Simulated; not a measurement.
# Soft modes of YZn

YZn, cubic, space group Fm3̄m (No. 225); a = 5.830 Å. Frequencies computed with PBEsol from force constants that density-functional perturbation theory gave on 4 × 4 × 4 wavevectors, at the computed lattice constants.

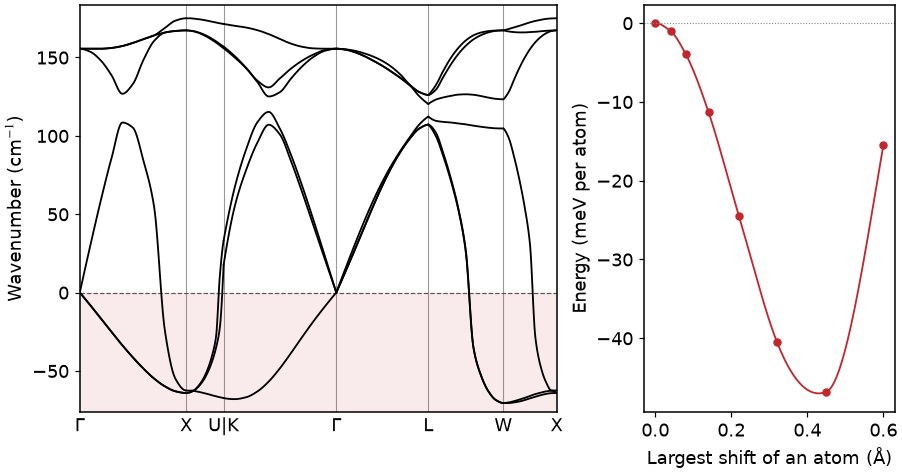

Imaginary frequencies are drawn below zero, as usual. Three branches dip below zero; the softest mode has 70.5i cm⁻¹, at W. In the harmonic approximation the energy therefore falls when the atoms are displaced along that mode, so this structure of YZn isn't a minimum of the energy with PBEsol. The right-hand panel shows the energy as the atoms are moved along this pattern in the fixed cell: it falls to −46.8 meV per atom at a shift of about 0.45 Å and then rises again, one side of a double well. Interpolated over the whole Brillouin zone, roughly 18 % of the modes are imaginary. Vibrations at finite temperature, which this calculation leaves out, can still hold such a structure together.

The structure is taken as given: this run doesn't tell whether it is the form that the compound takes at room conditions.

Cost of the run (DFPT phonons, PBEsol, YZn, 2 atoms, k-mesh 12×12×12, cutoff 420 eV, q-mesh 4×4×4): 5.8 min of wall time on 4 threads of Arm Neoverse V1, shared host.
